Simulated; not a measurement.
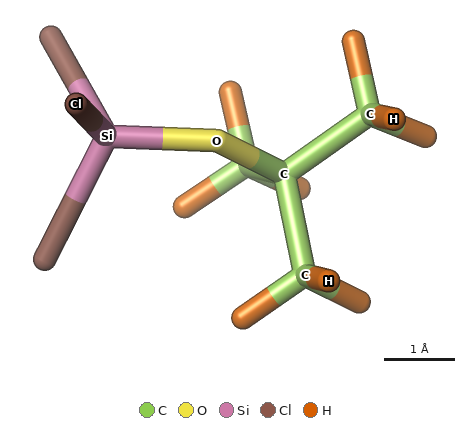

*The structure as given in the input (stick view, seen at a tilt).*

# Molecular dynamics of C$_{4}$H$_{9}$Cl$_{3}$OSi (part 1 of 2)

- system: C$_{4}$H$_{9}$Cl$_{3}$OSi
- method: RKS revPBE/def2-SVP

The geometry comes from this level: PBE0-D4/def2-TZVP.

Input
```yaml
crystal:
  periodic: [false, false, false]
  atoms:
    - {symbol: C, position_ang: [0.497291, -0.240044, -1.379070]}
    - {symbol: C, position_ang: [0.312207, -0.349213, 0.124170]}
    - {symbol: C, position_ang: [1.652587, -0.452502, 0.827688]}
    - {symbol: C, position_ang: [-0.586183, -1.518600, 0.485858]}
    - {symbol: O, position_ang: [-0.299920, 0.849559, 0.646416]}
    - {symbol: Si, position_ang: [-1.344692, 1.937195, 0.124414]}
    - {symbol: Cl, position_ang: [-0.524945, 3.210136, -1.235953]}
    - {symbol: Cl, position_ang: [-2.991889, 1.102025, -0.740071]}
    - {symbol: Cl, position_ang: [-1.930141, 3.013420, 1.735917]}
    - {symbol: H, position_ang: [-0.463146, -0.142051, -1.890659]}
    - {symbol: H, position_ang: [1.119247, 0.619608, -1.633901]}
    - {symbol: H, position_ang: [0.985970, -1.140518, -1.756518]}
    - {symbol: H, position_ang: [2.176117, -1.358057, 0.514463]}
    - {symbol: H, position_ang: [2.275958, 0.410846, 0.588211]}
    - {symbol: H, position_ang: [1.510872, -0.487930, 1.909100]}
    - {symbol: H, position_ang: [-0.125242, -2.457863, 0.172816]}
    - {symbol: H, position_ang: [-0.745150, -1.553381, 1.565043]}
    - {symbol: H, position_ang: [-1.556341, -1.431130, -0.006023]}
basis:
  gaussian: {orbitals: def2-SVP}
hamiltonian: {xc: {name: revPBE}}
md: {timestep: 0.5 fs, n_steps: 20, ensemble: nvt_langevin, temperature: 700, initial_velocities: maxwell_boltzmann, friction: 0.01, seed: 731}
```

Machine: 4 CPU threads, shared host.

Launch command:
```bash
dft run in.yaml --threads 4 --pin off --events-out ev --progress --plain --max-ram 66560MiB --backend cuda --devices 0, --max-vram 37GiB
```

The program's output
```
Functional definition: revPBE
  name "revPBE"
  cite "Zhang & Yang, Phys. Rev. Lett. 80, 890 (1998) doi:10.1103/PhysRevLett.80.890"
  cite "Perdew, Burke & Ernzerhof, Phys. Rev. Lett. 77, 3865 (1996) doi:10.1103/PhysRevLett.77.3865"
  parameter kappa = 1.245
  parameter beta = 0.06672455060314922
  exchange = pbe_x(kappa = kappa, mu = beta*pi^2/3)
  correlation = pbe_c(beta = beta)
2078 factors; their error is unknown
mean field evaluation 1: about -51748.6226 eV, gradient 7.9e1 eV
mean field evaluation 2: about -51710.2234 eV, gradient 1.5e2 eV
mean field evaluation 4: about -51763.2154 eV, gradient 9.2e0 eV
mean field evaluation 8: about -51763.3791 eV, gradient 2.4e-1 eV
mean field evaluation 16: about -51763.2599 eV, gradient 5.3e-4 eV
mean field -51763.25994753 eV, -1902.2647166741 hartree, gradient 4.6e-5 eV, S^2 0.000000; 0 other end points of the search recorded, 0 dependent functions left out
the calculation of the forces begins
reference -51763.25999724 eV, -1902.2647185008 hartree; 53, 53 occupied and 134, 134 virtual orbitals, 2078 factors
md step     0: t =     0.00 fs  T =   661.1 K  F+E_penalty+E_count = -51763.25994753 eV  E_kin = 1.538194 eV  (29 SCF iters)
these checks for a lower state are left out or cut short: starts, cluster_reference, orbital_swaps, neighbouring_geometries, increment
2078 factors; their error is unknown
mean field -51763.17103066 eV, -1902.2614490392 hartree, gradient 1.6e-5 eV, S^2 0.000000; 0 other end points of the search recorded, 0 dependent functions left out
[... from here on the field's lines of each further geometry are left out, up to the last ...]
md step     1: t =     0.50 fs  T =   636.3 K  F+E_penalty+E_count = -51763.17103066 eV  E_kin = 1.480558 eV  (31 SCF iters)
md step     2: t =     1.00 fs  T =   581.3 K  F+E_penalty+E_count = -51763.01424052 eV  E_kin = 1.352525 eV  (31 SCF iters)
md step     3: t =     1.50 fs  T =   489.8 K  F+E_penalty+E_count = -51762.83604098 eV  E_kin = 1.139629 eV  (31 SCF iters)
md step     4: t =     2.00 fs  T =   438.2 K  F+E_penalty+E_count = -51762.70427900 eV  E_kin = 1.019479 eV  (31 SCF iters)
md step     5: t =     2.50 fs  T =   420.6 K  F+E_penalty+E_count = -51762.66130914 eV  E_kin = 0.978535 eV  (31 SCF iters)
md step     6: t =     3.00 fs  T =   429.9 K  F+E_penalty+E_count = -51762.69338180 eV  E_kin = 1.000174 eV  (31 SCF iters)
md step     7: t =     3.50 fs  T =   484.0 K  F+E_penalty+E_count = -51762.75133640 eV  E_kin = 1.126117 eV  (31 SCF iters)
md step     8: t =     4.00 fs  T =   505.8 K  F+E_penalty+E_count = -51762.78297758 eV  E_kin = 1.176757 eV  (31 SCF iters)
md step     9: t =     4.50 fs  T =   487.7 K  F+E_penalty+E_count = -51762.75939830 eV  E_kin = 1.134812 eV  (31 SCF iters)
md step    10: t =     5.00 fs  T =   456.8 K  F+E_penalty+E_count = -51762.67327158 eV  E_kin = 1.062939 eV  (31 SCF iters)
md step    11: t =     5.50 fs  T =   396.8 K  F+E_penalty+E_count = -51762.54228137 eV  E_kin = 0.923262 eV  (31 SCF iters)
md step    12: t =     6.00 fs  T =   351.6 K  F+E_penalty+E_count = -51762.39739702 eV  E_kin = 0.818054 eV  (31 SCF iters)
md step    13: t =     6.50 fs  T =   309.2 K  F+E_penalty+E_count = -51762.26835563 eV  E_kin = 0.719427 eV  (31 SCF iters)
md step    14: t =     7.00 fs  T =   271.3 K  F+E_penalty+E_count = -51762.18140648 eV  E_kin = 0.631186 eV  (31 SCF iters)
md step    15: t =     7.50 fs  T =   249.5 K  F+E_penalty+E_count = -51762.15725496 eV  E_kin = 0.580518 eV  (31 SCF iters)
md step    16: t =     8.00 fs  T =   249.3 K  F+E_penalty+E_count = -51762.19646995 eV  E_kin = 0.579959 eV  (32 SCF iters)
md step    17: t =     8.50 fs  T =   284.5 K  F+E_penalty+E_count = -51762.28654714 eV  E_kin = 0.661960 eV  (32 SCF iters)
md step    18: t =     9.00 fs  T =   350.5 K  F+E_penalty+E_count = -51762.41200015 eV  E_kin = 0.815453 eV  (31 SCF iters)
md step    19: t =     9.50 fs  T =   432.5 K  F+E_penalty+E_count = -51762.55738819 eV  E_kin = 1.006313 eV  (31 SCF iters)
the calculation of the forces begins
reference -51762.70088237 eV, -1902.2441714082 hartree; 53, 53 occupied and 134, 134 virtual orbitals, 2078 factors
2078 factors; their error is unknown
mean field evaluation 192: about -51762.8233 eV, gradient 7.3e-2 eV
mean field -51762.70083217 eV, -1902.2441695636 hartree, gradient 2.5e-5 eV, S^2 0.000000; 1 other end points of the search recorded, 0 dependent functions left out
the calculation of the forces begins
reference -51762.70088237 eV, -1902.2441714082 hartree; 53, 53 occupied and 134, 134 virtual orbitals, 2078 factors
md step    20: t =    10.00 fs  T =   486.5 K  F+E_penalty+E_count = -51762.70083217 eV  E_kin = 1.131900 eV  (31 SCF iters)
```

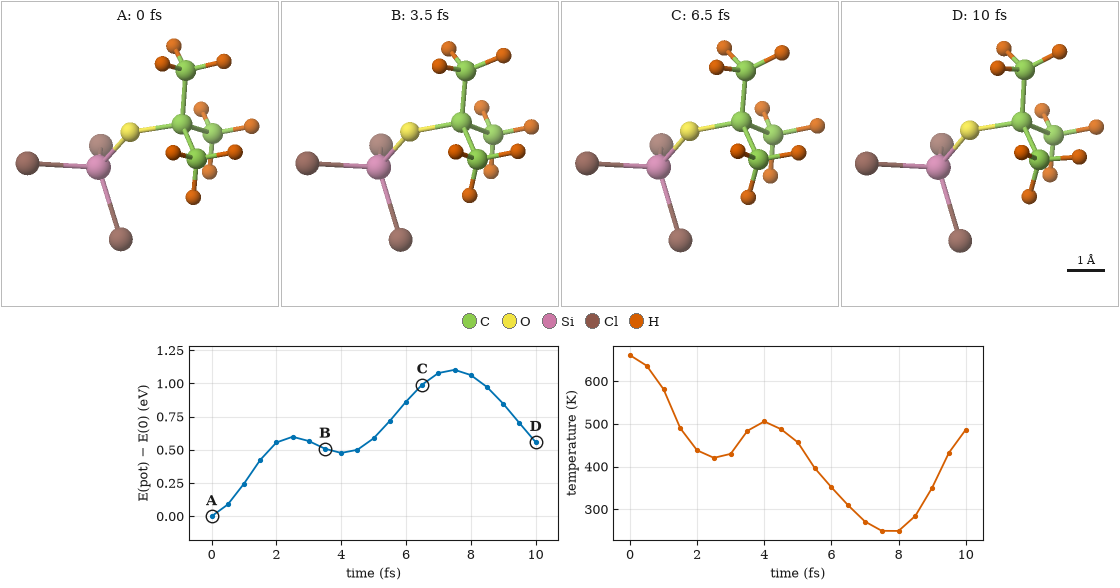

*Frames of the molecular dynamics (ball-and-stick, seen at a tilt) above the curves, on which the letters mark them.*

The trajectory kept here has 21 frames over 10 fs. The temperature starts at 661 K, ranges from 249 to 661 K and averages 349 K over the second half. The potential energy ends 0.559 eV above its first value. After an unweighted best fit of the last frame on the first, the root-mean-square displacement is 0.16 Å, and H16 has moved furthest (0.28 Å).

```
Total energy: -51762.70088237 eV, -1902.2441714082 hartree
Atom 0 at     0.446617    -0.259003    -1.431624 Å, force     1.044340    -1.322524    -0.172325 eV/Å
Atom 1 at     0.367068    -0.362298     0.174653 Å, force    -1.921569    -0.750055    -3.120792 eV/Å
Atom 2 at     1.670884    -0.443707     0.854992 Å, force     0.909195     2.446994     0.762705 eV/Å
Atom 3 at    -0.582449    -1.574635     0.450821 Å, force    -0.594180     2.138602    -0.544457 eV/Å
Atom 4 at    -0.239581     0.896715     0.631235 Å, force     0.727408    -1.263093     0.685078 eV/Å
Atom 5 at    -1.342179     1.952738     0.116571 Å, force    -0.694338     0.160874     0.082068 eV/Å
Atom 6 at    -0.505934     3.195394    -1.258607 Å, force     0.165989     0.620342    -0.562654 eV/Å
Atom 7 at    -3.046105     1.089300    -0.692525 Å, force    -0.115853    -0.025385    -0.112496 eV/Å
Atom 8 at    -1.920349     3.030481     1.759539 Å, force    -0.094550     0.237211     0.250456 eV/Å
Atom 9 at    -0.550608    -0.155876    -1.937126 Å, force     0.364759    -0.038297     0.423689 eV/Å
Atom 10 at     1.072285     0.597013    -1.687673 Å, force     0.138402     0.659163    -0.175508 eV/Å
Atom 11 at     1.005237    -1.140535    -1.975764 Å, force    -0.929129     0.955633     1.169087 eV/Å
Atom 12 at     2.395538    -1.224171     0.639330 Å, force     0.041428    -0.618969    -0.282132 eV/Å
Atom 13 at     2.132213     0.580083     0.723033 Å, force     0.276189    -0.713820    -0.196566 eV/Å
Atom 14 at     1.390750    -0.382047     1.902664 Å, force     0.278204    -0.519800     1.032573 eV/Å
Atom 15 at    -0.173289    -2.377362    -0.152357 Å, force     0.141380    -0.940475    -0.012562 eV/Å
Atom 16 at    -0.658497    -1.796389     1.536447 Å, force    -0.279084    -0.134847    -0.239809 eV/Å
Atom 17 at    -1.546010    -1.225068    -0.062463 Å, force     0.541409    -0.891552     1.013645 eV/Å
Dipole moment:     0.315330    -0.411352    -0.075109 e Å
```

Trajectory as extended XYZ (Å, eV, eV/Å), 12 of the 21 frames kept, from step=0 to step=20
```
18
Properties=species:S:1:pos:R:3:forces:R:3 step=0 time_fs=0.0 energy=-51763.25995 temperature=661.1
C     0.4973   -0.2400   -1.3791    0.0353  -0.0364  -0.0771
C     0.3122   -0.3492    0.1242    0.0478  -0.0603  -0.0076
C     1.6526   -0.4525    0.8277    0.0728  -0.0392   0.0160
C    -0.5862   -1.5186    0.4859   -0.0283  -0.0850  -0.0029
O    -0.2999    0.8496    0.6464    0.7736  -0.5668   0.7331
Si   -1.3447    1.9372    0.1244   -0.5876   0.6453  -0.2606
Cl   -0.5249    3.2101   -1.2360    0.3348   0.5835  -0.5616
Cl   -2.9919    1.1020   -0.7401   -0.7410  -0.3248  -0.3659
Cl   -1.9301    3.0134    1.7359   -0.2473   0.4598   0.6897
H    -0.4631   -0.1421   -1.8907   -0.4370   0.0335  -0.2912
H     1.1192    0.6196   -1.6339    0.3108   0.4156  -0.1736
H     0.9860   -1.1405   -1.7565    0.2508  -0.4431  -0.2428
H     2.1761   -1.3581    0.5145    0.3075  -0.4486  -0.1274
H     2.2760    0.4108    0.5882    0.3480   0.4342  -0.0933
H     1.5109   -0.4879    1.9091   -0.0317  -0.0132   0.5653
H    -0.1252   -2.4579    0.1728    0.1939  -0.5089  -0.1376
H    -0.7451   -1.5534    1.5650   -0.1074  -0.0526   0.5556
H    -1.5563   -1.4311   -0.0060   -0.4950   0.0071  -0.2181
18
Properties=species:S:1:pos:R:3:forces:R:3 step=2 time_fs=1.0 energy=-51763.01424 temperature=581.3
C     0.4866   -0.2483   -1.3867    0.8957   2.1215   1.6032
C     0.3240   -0.3477    0.1376   -0.6625  -0.3788  -0.9140
C     1.6507   -0.4523    0.8241    0.0575  -0.9497   0.3426
C    -0.5888   -1.5241    0.4816    1.3820  -0.1471   0.2933
O    -0.2983    0.8562    0.6420    1.0488  -0.8617   0.8500
Si   -1.3430    1.9374    0.1231   -0.7740   0.7589  -0.2938
Cl   -0.5240    3.2092   -1.2362    0.3287   0.6033  -0.5846
Cl   -2.9971    1.1007   -0.7359   -0.6645  -0.3000  -0.3366
Cl   -1.9287    3.0134    1.7375   -0.2388   0.4422   0.6548
H    -0.4324   -0.1534   -1.8889   -1.8867   0.2824  -0.9160
H     1.1295    0.6185   -1.6339   -0.0770   0.1079  -0.0809
H     0.9635   -1.0809   -1.7755    1.3254  -2.4292  -0.9211
H     2.2268   -1.3476    0.5307   -0.0526  -0.1228  -0.0715
H     2.2302    0.4107    0.6162    1.0766   1.3894  -0.4142
H     1.4932   -0.4655    1.8968   -0.0294  -0.1544   0.8628
H    -0.1047   -2.4532    0.1349   -0.1293  -0.2293  -0.0216
H    -0.7352   -1.5774    1.5578   -0.1016  -0.1274   0.7086
H    -1.5331   -1.3915    0.0166   -1.4982  -0.0052  -0.7611
18
Properties=species:S:1:pos:R:3:forces:R:3 step=4 time_fs=2.0 energy=-51762.70428 temperature=438.2
C     0.4773   -0.2557   -1.3929    1.5501   3.4816   2.6342
C     0.3352   -0.3473    0.1509   -1.4175  -0.6541  -1.7985
C     1.6481   -0.4537    0.8216    0.4101  -1.4936   0.7119
C    -0.5914   -1.5295    0.4769    2.4725  -0.2455   0.6957
O    -0.2958    0.8622    0.6386    1.2842  -1.1148   0.9438
Si   -1.3410    1.9377    0.1217   -0.9465   0.8442  -0.3009
Cl   -0.5224    3.2075   -1.2367    0.3242   0.6271  -0.6084
Cl   -3.0024    1.0994   -0.7319   -0.5851  -0.2702  -0.3034
Cl   -1.9277    3.0144    1.7395   -0.2221   0.4117   0.6015
H    -0.4206   -0.1634   -1.8953   -2.6720   0.4544  -1.2241
H     1.1413    0.6211   -1.6347   -0.4905  -0.2300   0.0094
H     0.9552   -1.0452   -1.8055    1.9579  -3.4955  -1.3201
H     2.2704   -1.3418    0.5448   -0.4196   0.2471   0.0074
H     2.1920    0.4214    0.6416    1.4719   1.8957  -0.5832
H     1.4707   -0.4437    1.8899    0.0201  -0.2940   0.9753
H    -0.0866   -2.4460    0.0972   -0.4043  -0.0276   0.0890
H    -0.7220   -1.6037    1.5574   -0.1019  -0.1782   0.5848
H    -1.5172   -1.3587    0.0303   -2.2314   0.0418  -1.1145
```

Time and hardware: the run behind this (18 atoms in its input) took 21 s on one NVIDIA H100 GPU, with 4 threads of AMD EPYC 7R13. The machine and GPU were shared, and the program was a development build.
